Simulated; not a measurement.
# From density of states to photoemission: CdCl₂

CdCl₂ (space group P1̄, No. 2), a = 3.858 Å, b = 3.858 Å, c = 6.217 Å, α = 83.3°, β = 84.0° and γ = 60.2°. Calculated with the LDA functional (a plane-wave cutoff of 420 eV and 8 × 8 × 6 k-points); the density of states was taken on 12 × 12 × 6 k-points. Each shell's density of states is weighted with its atomic cross section and broadened (Gaussian of 0.45 eV, Lorentzian of 0.1 eV).

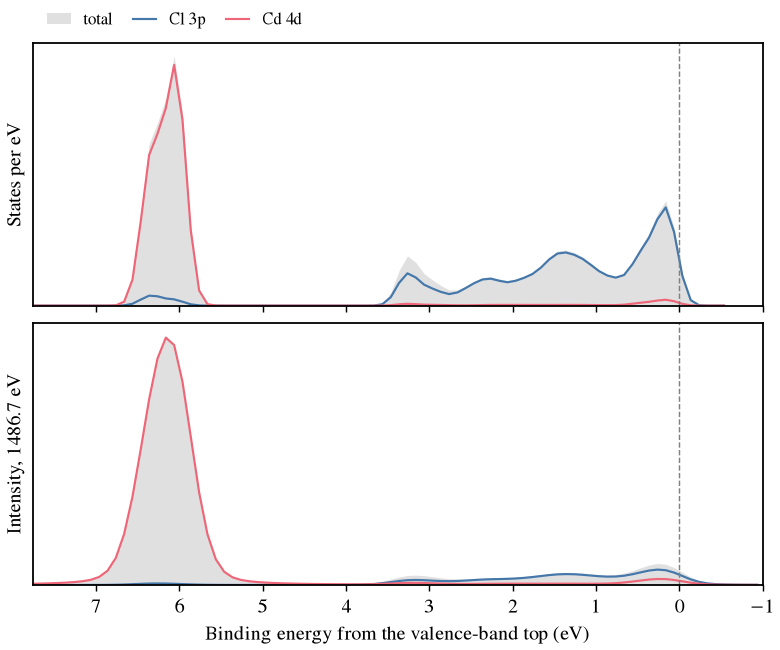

Of the filled states in the plot 45 % are Cd 4d, but they give 85 % of the intensity that these states yield at 1486.7 eV, since their cross section per electron is the larger one. In the plot the spectrum peaks at 0.3 eV (Cl 3p, 72 %) and 6.2 eV (Cd 4d, 99 %). Deeper filled states (mostly Cl 3s, near 13.2 eV) aren't shown.

Measured spectra hold satellites and a background too, and their peaks are shifted by self-energy effects. LDA puts filled localised shells such as Cd 4d too high; measured ones lie deeper as a rule. CdCl₂ normally takes another structure (R3̄m).

Measured cost: 14 s on 4 threads of Arm Neoverse V1, shared host (SCF, fields at the nuclei and DOS, LDA, CdCl2, 3 atoms, k-mesh 8×8×6, cutoff 420 eV, dense mesh 12×12×6).
